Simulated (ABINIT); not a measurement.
**ZrSe2 (P-3m1): a self-consistent loop beyond G0W0, cycle by cycle**

Wanted: G0W0 and self-consistent gaps of ZrSe2 (P-3m1), with the cost of the cycles.

Calculated with ABINIT 10.8.3; PBE and many-body steps on it, plane waves.

**Experimental background.**

- Gap 1.2 eV: fundamental indirect gap, quoted from earlier experiment; bulk crystal (quoted in “Stress-Tuned Optical Transitions in Layered 1T-MX2 (M= Hf, Zr, Sn; X= S, Se) Crystals”, 2022, arxiv:2210.12074).

Most raw output is cut from this account.

### 1. Set-up

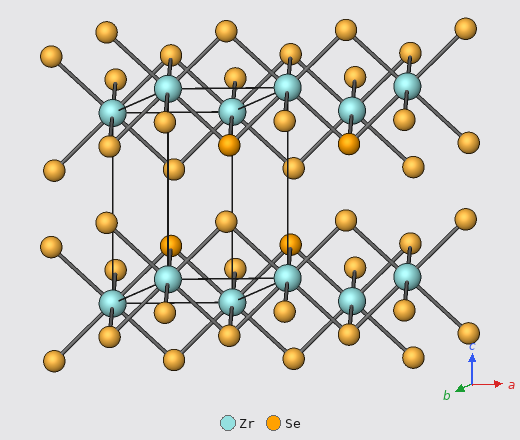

The starting structure, seen from a free direction (zirconium light teal, selenium orange). 2×1×1 cells are drawn. Some periodic images of atoms are drawn too.

 The runs that relaxed it are not among those shown.

### 2. Empty states on the mesh, 3×3×2 mesh, 249 bands

This step: ABINIT 10.8.3; DFT, PBE, plane waves, norm-conserving pseudopotentials.

The sums over transitions need many empty states on a uniform mesh; this step solves for them.

run.abi

```
acell 3*1.0 Angstrom
rprim 
  3.765999999623 0.000000000087 0.000000000000
  -1.882999999887 3.261451670282 0.000000000000
  0.000000000000 0.000000000000 6.150000000000
ntypat 2
znucl 40 34
natom 3
typat 1 2 2
xred 
  -0.000000000000 -0.000000000000 0.000000000000
  0.666666666667 0.333333333333 0.741954167904
  0.333333333333 0.666666666667 0.258045832096
pp_dirpath "pseudos"
pseudos "Zr.upf, Se.upf"
ecut 48
ngkpt 3 3 2
nshiftk 1
shiftk 0 0 0
kptopt 1
chksymbreak 0
iscf -2
irdden 1
istwfk *1
nband 249
nbdbuf 22
tolwfr 1e-09
nstep 60
prtvol 0
indata_prefix "in"
outdata_prefix "out"
tmpdata_prefix "tmp"
```

Run with:

```console
OMP_NUM_THREADS=1 mpirun -n 8 abinit run.abi > log
```

It took 3.8 min on 8 MPI ranks of Arm Neoverse N1, shared host; peak memory 0.92 GiB; 30 min of CPU time.

Numbers from this step:

* gap: 0.4748 eV
* k of the valence top: 0, 0, 0
* k of the conduction bottom: 0.3333, 0, 0.5
* least direct gap: 1.023 eV
* k points computed: 6
* lowest point of the top converged band, above the valence top: 98.1972 eV

On this mesh the gap is 0.475 eV.

The density comes from a self-consistent run that is not shown.

### 3. Screening, 3×3×2 mesh, 227 bands, screening to 163.3 eV

The RPA dielectric matrix is built and inverted for each q.

This step: RPA screening on PBE, plane waves, norm-conserving pseudopotentials.

run.abi: that of step 2 with these lines changed.

```diff
@@ -21,10 +21,11 @@
 chksymbreak 0
-iscf -2
-irdden 1
 istwfk *1
-nband 249
-nbdbuf 22
-tolwfr 1e-09
-nstep 60
-prtvol 0
+occopt 1
+irdwfk 1
+optdriver 3
+nband 227
+ecuteps 6
+inclvkb 2
+awtr 1
+symchi 1
 indata_prefix "in"
```

Wall time 2.9 min (8 MPI ranks); peak memory 2.4 GiB; 22 min of CPU time.

Numbers from this step:

```yaml
eps_infinity_with_local_fields_on_this_mesh_along_the_program_s_q_direction: 33.23
the_same_without_local_fields: 38.39
plasma_frequency: 33.09 eV
plane_waves_in_the_screening_matrix: 373
```

Local fields lower ε∞ by 13 %. On a Γ-centred mesh this coarse the value itself is usually too large, while a short band sum pulls it down.

### 4. G0W0

The self-energy is evaluated for the states that the input lists, and the levels follow from it, in one-shot runs by the linearised quasiparticle equation.

This step: G0W0 on PBE, plane waves, norm-conserving pseudopotentials.

run.abi: that of step 3 with these lines changed.

```diff
@@ -24,8 +24,17 @@
 irdwfk 1
-optdriver 3
+optdriver 4
 nband 227
+gwcalctyp 0
+ecutsigx 48
+symsigma 1
+nkptgw 2
+kptgw 
+  0.0000000000 0.0000000000 0.0000000000
+  0.3333333333 0.0000000000 0.5000000000
+bdgw 
+  28 32
+  29 32
 ecuteps 6
-inclvkb 2
-awtr 1
-symchi 1
+irdscr 1
+ppmodel 1
 indata_prefix "in"
```

Wall time 38 s (8 MPI ranks); peak memory 1.9 GiB; 4.8 min of CPU time.

Numbers from this step:

```
G0W0 gap on the points computed              : 1.044 eV
starting gap on the mesh                     : 0.4748 eV
k of the valence top                         : 0, 0, 0
k of the conduction bottom                   : 0.3333, 0, 0.5
Z at the valence top                         : 0.792
Z at the conduction bottom                   : 0.791
least direct G0W0 gap on the computed points : 1.75 eV
```

The gap on the mesh goes from 0.47 eV to 1.04 eV, a correction of +0.57 eV.

### 5. evGW0, cycle 1

This step: evGW0 on PBE, plane waves, norm-conserving pseudopotentials.

run.abi: that of step 4 with these lines changed.

```diff
@@ -26,12 +26,20 @@
 nband 227
-gwcalctyp 0
+gwcalctyp 10
 ecutsigx 48
 symsigma 1
-nkptgw 2
+nkptgw 6
 kptgw 
   0.0000000000 0.0000000000 0.0000000000
+  0.3333333333 0.0000000000 0.0000000000
+  0.3333333333 0.3333333333 0.0000000000
+  0.0000000000 0.0000000000 0.5000000000
   0.3333333333 0.0000000000 0.5000000000
+  0.3333333333 0.3333333333 0.5000000000
 bdgw 
-  28 32
-  29 32
+  25 35
+  25 35
+  25 35
+  25 35
+  25 35
+  25 35
 ecuteps 6
```

Elapsed: 3.9 min, on 8 MPI ranks; peak memory 3.1 GiB; 30 min of CPU time.

This step gave:

```
quasiparticle gap on the mesh                         : 1.193 eV
gap of the density functional on the mesh             : 0.4748 eV
k of the valence top                                  : 0, 0, 0
k of the conduction bottom                            : 0.3333, 0, 0.5
Z at the valence top                                  : 0.792
Z at the conduction bottom                            : 0.791
least direct quasiparticle gap on the computed points : 1.946 eV
```

Against G0W0 in ABINIT (3×3×2 mesh, 227 bands, screening to 163.3 eV, Godby-Needs plasmon pole), the gap moves by +0.149 eV. This first cycle still uses the starting levels; it takes the full correction, at all points of the mesh, and its linearised value is 1.044 eV.

### 6. evGW0, cycle 2

The corrected levels of the last cycle go back in.

run.abi: that of step 5 with these lines changed.

```diff
@@ -47,2 +47,3 @@
 ppmodel 1
+irdqps 1
 indata_prefix "in"
```

Run time: 3.9 min. Hardware: 8 MPI ranks; peak memory 3.1 GiB.

This step gave:

| Quantity | Value |
| --- | --- |
| quasiparticle gap on the mesh | 1.131 eV |
| gap of the density functional on the mesh | 0.4748 eV |
| k of the valence top | 0, 0, 0 |
| k of the conduction bottom | 0.3333, 0, 0.5 |
| least direct quasiparticle gap on the computed points | 1.861 eV |

Against the cycle before, the gap moves by −0.062 eV.

### 7. evGW0, cycle 3

run.abi is that of step 6.

The job ended after 3.7 min (8 MPI ranks; peak memory 3.1 GiB).

This step gave:

```yaml
quasiparticle_gap_on_the_mesh: 1.134 eV
gap_of_the_density_functional_on_the_mesh: 0.4748 eV
k_of_the_valence_top: 0, 0, 0
k_of_the_conduction_bottom: 0.3333, 0, 0.5
least_direct_quasiparticle_gap_on_the_computed_points: 1.867 eV
```

Against the cycle before, the gap moves by +0.003 eV.

### 8. Screening, 3×3×2 mesh, 227 bands, screening to 163.3 eV

This step: RPA screening on PBE, plane waves, norm-conserving pseudopotentials.

run.abi

```
acell 3*1.0 Angstrom
rprim 
  3.765999999623 0.000000000087 0.000000000000
  -1.882999999887 3.261451670282 0.000000000000
  0.000000000000 0.000000000000 6.150000000000
ntypat 2
znucl 40 34
natom 3
typat 1 2 2
xred 
  -0.000000000000 -0.000000000000 0.000000000000
  0.666666666667 0.333333333333 0.741954167904
  0.333333333333 0.666666666667 0.258045832096
pp_dirpath "pseudos"
pseudos "Zr.upf, Se.upf"
ecut 48
ngkpt 3 3 2
nshiftk 1
shiftk 0 0 0
kptopt 1
chksymbreak 0
istwfk *1
occopt 1
irdwfk 1
optdriver 3
nband 227
ecuteps 6
inclvkb 2
awtr 1
symchi 1
gwcalctyp 10
mbpt_sciss 0.894 eV
nqptdm 1
qptdm 
  0 0 0
indata_prefix "in"
outdata_prefix "out"
tmpdata_prefix "tmp"
```

Wall time 43 s (8 MPI ranks); peak memory 2.4 GiB.

Numbers from this step:

```
ε∞ with local fields, on this mesh, along the program's q direction : 22.48
the same without local fields                                       : 25.18
plasma frequency                                                    : 33.09 eV
plane waves in the screening matrix                                 : 373
```

This screening uses the functional's bands under a rigid shift, the mean opening of the cycle before.

### 9. Screening, 3×3×2 mesh, 227 bands, screening to 163.3 eV

This step: RPA screening on PBE from quasiparticle energies, plane waves, norm-conserving pseudopotentials.

run.abi: that of step 8 with these lines changed.

```diff
@@ -30,7 +30,11 @@
 symchi 1
+irdqps 1
 gwcalctyp 10
-mbpt_sciss 0.894 eV
-nqptdm 1
+nqptdm 5
 qptdm 
-  0 0 0
+  0.3333333333 0.0000000000 0.0000000000
+  0.3333333333 0.3333333333 0.0000000000
+  0.0000000000 0.0000000000 0.5000000000
+  0.3333333333 0.0000000000 0.5000000000
+  0.3333333333 0.3333333333 0.5000000000
 indata_prefix "in"
```

mrgscr.stdin

```
2
merged
q0_SCR
out_SCR
1
```

Run with:

```console
OMP_NUM_THREADS=1 mpirun -n 8 abinit run.abi > log; mrgscr < mrgscr.stdin
```

Run time: 1.7 min. Hardware: 8 MPI ranks; peak memory 2.2 GiB; 13 min of CPU time.

Numbers from this step:

```
plasma frequency                    : 33.09 eV
plane waves in the screening matrix : 373
```

This screening reads the quasiparticle levels of the cycle before.

### 10. evGW, cycle 1

This step: evGW on PBE, plane waves, norm-conserving pseudopotentials.

run.abi: that of step 9 with these lines changed.

```diff
@@ -24,12 +24,10 @@
 irdwfk 1
-optdriver 3
+optdriver 4
 nband 227
-ecuteps 6
-inclvkb 2
-awtr 1
-symchi 1
-irdqps 1
 gwcalctyp 10
-nqptdm 5
-qptdm 
+ecutsigx 48
+symsigma 1
+nkptgw 6
+kptgw 
+  0.0000000000 0.0000000000 0.0000000000
   0.3333333333 0.0000000000 0.0000000000
@@ -39,2 +37,13 @@
   0.3333333333 0.3333333333 0.5000000000
+bdgw 
+  25 35
+  25 35
+  25 35
+  25 35
+  25 35
+  25 35
+ecuteps 6
+irdscr 1
+ppmodel 1
+irdqps 1
 indata_prefix "in"
```

Run with:

```console
OMP_NUM_THREADS=1 mpirun -n 8 abinit run.abi > log
```

Elapsed: 3.6 min, on 8 MPI ranks; peak memory 3.1 GiB.

This step gave:

```yaml
quasiparticle_gap_on_the_mesh: 1.29 eV
gap_of_the_density_functional_on_the_mesh: 0.4748 eV
k_of_the_valence_top: 0, 0, 0
k_of_the_conduction_bottom: 0.3333, 0, 0.5
least_direct_quasiparticle_gap_on_the_computed_points: 2.048 eV
```

Against G0W0 in ABINIT (3×3×2 mesh, 227 bands, screening to 163.3 eV, Godby-Needs plasmon pole), the gap moves by +0.246 eV.

### 11. Screening, 3×3×2 mesh, 227 bands, screening to 163.3 eV

This step: RPA screening on PBE, plane waves, norm-conserving pseudopotentials.

run.abi

```
acell 3*1.0 Angstrom
rprim 
  3.765999999623 0.000000000087 0.000000000000
  -1.882999999887 3.261451670282 0.000000000000
  0.000000000000 0.000000000000 6.150000000000
ntypat 2
znucl 40 34
natom 3
typat 1 2 2
xred 
  -0.000000000000 -0.000000000000 0.000000000000
  0.666666666667 0.333333333333 0.741954167904
  0.333333333333 0.666666666667 0.258045832096
pp_dirpath "pseudos"
pseudos "Zr.upf, Se.upf"
ecut 48
ngkpt 3 3 2
nshiftk 1
shiftk 0 0 0
kptopt 1
chksymbreak 0
istwfk *1
occopt 1
irdwfk 1
optdriver 3
nband 227
ecuteps 6
inclvkb 2
awtr 1
symchi 1
gwcalctyp 10
mbpt_sciss 1.079 eV
nqptdm 1
qptdm 
  0 0 0
indata_prefix "in"
outdata_prefix "out"
tmpdata_prefix "tmp"
```

Elapsed: 49 s, on 8 MPI ranks; peak memory 2.4 GiB; 6.5 min of CPU time.

This step gave:

| Property | Result |
| --- | --- |
| ε∞ with local fields, on this mesh, along the program's q direction | 21.17 |
| the same without local fields | 23.62 |
| plasma frequency | 33.09 eV |
| plane waves in the screening matrix | 373 |

This screening uses the functional's bands under a rigid shift, the mean opening of the cycle before.

### 12. Screening, 3×3×2 mesh, 227 bands, screening to 163.3 eV

This step: RPA screening on PBE from quasiparticle energies, plane waves, norm-conserving pseudopotentials.

run.abi: that of step 11 with these lines changed.

```diff
@@ -30,7 +30,11 @@
 symchi 1
+irdqps 1
 gwcalctyp 10
-mbpt_sciss 1.079 eV
-nqptdm 1
+nqptdm 5
 qptdm 
-  0 0 0
+  0.3333333333 0.0000000000 0.0000000000
+  0.3333333333 0.3333333333 0.0000000000
+  0.0000000000 0.0000000000 0.5000000000
+  0.3333333333 0.0000000000 0.5000000000
+  0.3333333333 0.3333333333 0.5000000000
 indata_prefix "in"
```

mrgscr.stdin is that of step 9.

Run with:

```console
OMP_NUM_THREADS=1 mpirun -n 8 abinit run.abi > log; mrgscr < mrgscr.stdin
```

The job ended after 1.9 min (8 MPI ranks; peak memory 2.2 GiB).

Numbers from this step:

* plasma frequency: 33.09 eV
* plane waves in the screening matrix: 373

This screening reads the quasiparticle levels of the cycle before.

### 13. evGW, cycle 2

This step: evGW on PBE, plane waves, norm-conserving pseudopotentials.

run.abi: that of step 12 with these lines changed.

```diff
@@ -24,12 +24,10 @@
 irdwfk 1
-optdriver 3
+optdriver 4
 nband 227
-ecuteps 6
-inclvkb 2
-awtr 1
-symchi 1
-irdqps 1
 gwcalctyp 10
-nqptdm 5
-qptdm 
+ecutsigx 48
+symsigma 1
+nkptgw 6
+kptgw 
+  0.0000000000 0.0000000000 0.0000000000
   0.3333333333 0.0000000000 0.0000000000
@@ -39,2 +37,13 @@
   0.3333333333 0.3333333333 0.5000000000
+bdgw 
+  25 35
+  25 35
+  25 35
+  25 35
+  25 35
+  25 35
+ecuteps 6
+irdscr 1
+ppmodel 1
+irdqps 1
 indata_prefix "in"
```

Run with:

```console
OMP_NUM_THREADS=1 mpirun -n 8 abinit run.abi > log
```

Wall time 3.6 min (8 MPI ranks); peak memory 3.1 GiB; 29 min of CPU time.

Numbers from this step:

```
quasiparticle gap on the mesh                         : 1.303 eV
gap of the density functional on the mesh             : 0.4748 eV
k of the valence top                                  : 0, 0, 0
k of the conduction bottom                            : 0.3333, 0, 0.5
least direct quasiparticle gap on the computed points : 2.063 eV
```

Against the cycle before, the gap moves by +0.013 eV.

### 14. Screening, 3×3×2 mesh, 227 bands, screening to 163.3 eV

This step: RPA screening on PBE, plane waves, norm-conserving pseudopotentials.

run.abi

```
acell 3*1.0 Angstrom
rprim 
  3.765999999623 0.000000000087 0.000000000000
  -1.882999999887 3.261451670282 0.000000000000
  0.000000000000 0.000000000000 6.150000000000
ntypat 2
znucl 40 34
natom 3
typat 1 2 2
xred 
  -0.000000000000 -0.000000000000 0.000000000000
  0.666666666667 0.333333333333 0.741954167904
  0.333333333333 0.666666666667 0.258045832096
pp_dirpath "pseudos"
pseudos "Zr.upf, Se.upf"
ecut 48
ngkpt 3 3 2
nshiftk 1
shiftk 0 0 0
kptopt 1
chksymbreak 0
istwfk *1
occopt 1
irdwfk 1
optdriver 3
nband 227
ecuteps 6
inclvkb 2
awtr 1
symchi 1
gwcalctyp 10
mbpt_sciss 1.095 eV
nqptdm 1
qptdm 
  0 0 0
indata_prefix "in"
outdata_prefix "out"
tmpdata_prefix "tmp"
```

Run time: 46 s. Hardware: 8 MPI ranks; peak memory 2.4 GiB.

Numbers from this step:

```yaml
eps_infinity_with_local_fields_on_this_mesh_along_the_program_s_q_direction: 21.07
the_same_without_local_fields: 23.50
plasma_frequency: 33.09 eV
plane_waves_in_the_screening_matrix: 373
```

This screening uses the functional's bands under a rigid shift, the mean opening of the cycle before.

### 15. Screening, 3×3×2 mesh, 227 bands, screening to 163.3 eV

This step: RPA screening on PBE from quasiparticle energies, plane waves, norm-conserving pseudopotentials.

run.abi: that of step 14 with these lines changed.

```diff
@@ -30,7 +30,11 @@
 symchi 1
+irdqps 1
 gwcalctyp 10
-mbpt_sciss 1.095 eV
-nqptdm 1
+nqptdm 5
 qptdm 
-  0 0 0
+  0.3333333333 0.0000000000 0.0000000000
+  0.3333333333 0.3333333333 0.0000000000
+  0.0000000000 0.0000000000 0.5000000000
+  0.3333333333 0.0000000000 0.5000000000
+  0.3333333333 0.3333333333 0.5000000000
 indata_prefix "in"
```

mrgscr.stdin is that of step 12.

Run with:

```console
OMP_NUM_THREADS=1 mpirun -n 8 abinit run.abi > log; mrgscr < mrgscr.stdin
```

Wall time 1.8 min (8 MPI ranks); peak memory 2.2 GiB; 15 min of CPU time.

This step gave:

```
plasma frequency                    : 33.09 eV
plane waves in the screening matrix : 373
```

This screening reads the quasiparticle levels of the cycle before.

### 16. evGW, cycle 3

This step: evGW on PBE, plane waves, norm-conserving pseudopotentials.

run.abi: that of step 15 with these lines changed.

```diff
@@ -24,12 +24,10 @@
 irdwfk 1
-optdriver 3
+optdriver 4
 nband 227
-ecuteps 6
-inclvkb 2
-awtr 1
-symchi 1
-irdqps 1
 gwcalctyp 10
-nqptdm 5
-qptdm 
+ecutsigx 48
+symsigma 1
+nkptgw 6
+kptgw 
+  0.0000000000 0.0000000000 0.0000000000
   0.3333333333 0.0000000000 0.0000000000
@@ -39,2 +37,13 @@
   0.3333333333 0.3333333333 0.5000000000
+bdgw 
+  25 35
+  25 35
+  25 35
+  25 35
+  25 35
+  25 35
+ecuteps 6
+irdscr 1
+ppmodel 1
+irdqps 1
 indata_prefix "in"
```

Run with:

```console
OMP_NUM_THREADS=1 mpirun -n 8 abinit run.abi > log
```

Wall time 3.6 min (8 MPI ranks); peak memory 3.1 GiB.

Numbers from this step:

```yaml
quasiparticle_gap_on_the_mesh: 1.305 eV
gap_of_the_density_functional_on_the_mesh: 0.4748 eV
k_of_the_valence_top: 0, 0, 0
k_of_the_conduction_bottom: 0.3333, 0, 0.5
least_direct_quasiparticle_gap_on_the_computed_points: 2.065 eV
```

Against the cycle before, the gap moves by +0.002 eV.

### 17. The runs together

Times are wall times on 8 MPI ranks of Arm Neoverse N1, shared host, good to a factor of about two. A run's time includes the screening step that it read.

```csv
run,mesh,bands,screening cutoff (eV),DFT gap (eV),gap on the mesh (eV),direct (eV),ε∞ used,time
G0W0,3×3×2,227,163.3,0.475,1.044,1.750,33.23,3.5 min
"evGW0, cycle 1",3×3×2,227,163.3,0.475,1.193,1.946,33.23,6.7 min
"evGW0, cycle 2",3×3×2,227,163.3,0.475,1.131,1.861,33.23,6.8 min
"evGW0, cycle 3",3×3×2,227,163.3,0.475,1.134,1.867,33.23,6.5 min
"evGW, cycle 1",3×3×2,227,163.3,0.475,1.290,2.048,22.48,6 min
"evGW, cycle 2",3×3×2,227,163.3,0.475,1.303,2.063,21.17,6.4 min
"evGW, cycle 3",3×3×2,227,163.3,0.475,1.305,2.065,21.07,6.2 min
```

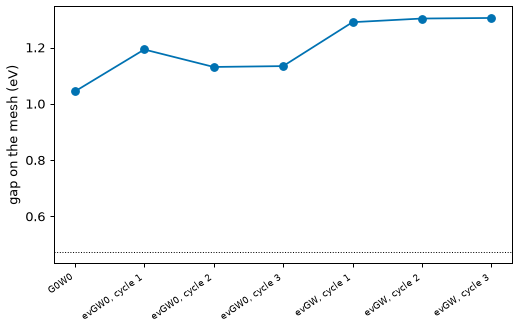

The gap through the cycles; the dotted line is the starting gap.

### 18. What came out

| Quantity | Value |
| --- | --- |
| G0W0 | 1.044 eV |
| evGW0, cycle 1 | 1.193 eV |
| evGW0, cycle 2 | 1.131 eV |
| evGW0, cycle 3 | 1.134 eV |
| evGW, cycle 1 | 1.290 eV |
| evGW, cycle 2 | 1.303 eV |
| evGW, cycle 3 | 1.305 eV |
| known limits | not at the basis limit; mesh may overstate the screening; no spin-orbit coupling; coarse k mesh |

What this shows: Only the bands that the input lists are updated; the others, empty or deep, keep the functional's energies or take a rigid shift. The evGW loop starts from the last levels of evGW0, so its cycles and time come on top of those. evGW0 ends at 1.13 eV, +0.09 eV from G0W0, after 3 cycles that took 11 min beside the first screening; the last moved the gap by 0.003 eV. evGW ends at 1.30 eV, +0.26 eV from G0W0, after 3 cycles that took 19 min beside the first screening; the last moved the gap by 0.002 eV. The first cycle of evGW0 takes the full correction, without the factor Z, so it overshoots the one-shot value. Against experiment, by evGW, cycle 3: the gap of 1.30 eV lies +0.10 eV from the measured 1.2 eV (indirect, quoted 2022). These are gaps on the mesh, at modest bands and cutoff. The calculation has static nuclei and no excitons; a measured gap holds zero-point and thermal motion, which mostly lowers it. Bands and cutoff are finite, so the gap is not at the basis limit. The miss can reach some tenths of an eV and take either sign; the mesh is an error of its own. A denser mesh or path gives a starting gap of 0.19 eV: the GW mesh misses a band edge, so its gaps are not the fundamental one. The 3×3×2 mesh is coarse for this cell, which bears on the long-range parts of exchange and screening. For the PBE start: The RPA ε∞ on this mesh reaches over 25; with a narrow direct gap a coarse mesh can overstate it, and the correction is then too small. In the updated screening the q = 0 part is built from Kohn-Sham bands under a rigid shift, the other q from the quasiparticle levels. The many-body steps are scalar-relativistic: spin-orbit coupling is not in them.

[Paths, hosts, dates, memory and timing lines, banners, echoed tables and standing remarks are left out of the program output.]

[Logs are printed without paths, hosts, clocks, repeated set-up lines and the standing remarks that a program may print on its own settings, such as how far it seeks lower states.]

[Runs of the session that timed out or met a known fault of the program may be left out.]

[Hosts, paths, dates, database ids (printed as entryN), source tags and the programs' standing remarks are cut or masked in the printed files.]

[G0W0 gaps are taken among the corrected bands and points alone; a level outside them can change the order at an edge.]

[Where the unnamed code stands beside ABINIT at settings called matched, ABINIT's density can come from a denser mesh and the files from another edition; pairs whose starting gaps differed by over 0.03 eV were left out, so agreement reads better than it is.]
